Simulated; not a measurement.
# The crystal structure of MoS₂

MoS₂, trigonal, space group P3̄m1 (No. 164), a = 3.141 Å and c = 6.124 Å. This is the relaxed structure, by PBEsol.

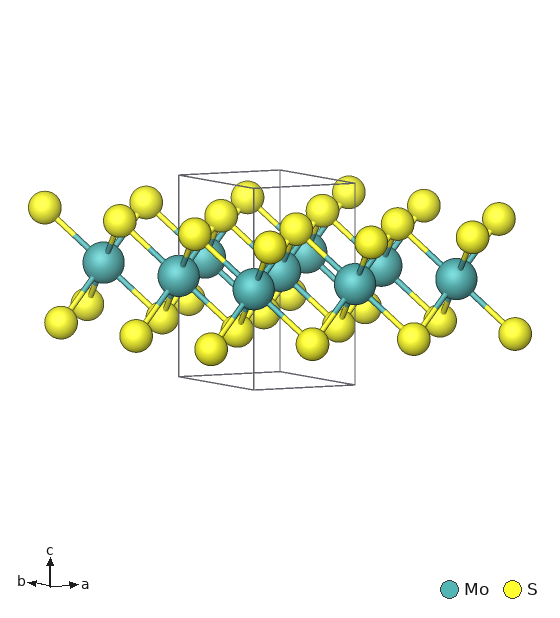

The frame is the conventional cell. Atoms beyond the cell are drawn where they complete the neighbours of those inside.

Around each Mo lie six S, at the corners of a distorted octahedron, 2.41 Å away. The MoS₆ octahedra share edges with one another. Each S is bound to three Mo. The bonds drawn link the atoms into layers; none run from one layer to the next.

The conventional cell holds 1 formula unit in 52.3 Å³, which makes a density of 5.08 g/cm³.

The run (cell relaxation, PBEsol, MoS2, 3 atoms, k-mesh 15×15×8, cutoff 420 eV) took 40 s on 4 threads of Arm Neoverse N1, shared host.
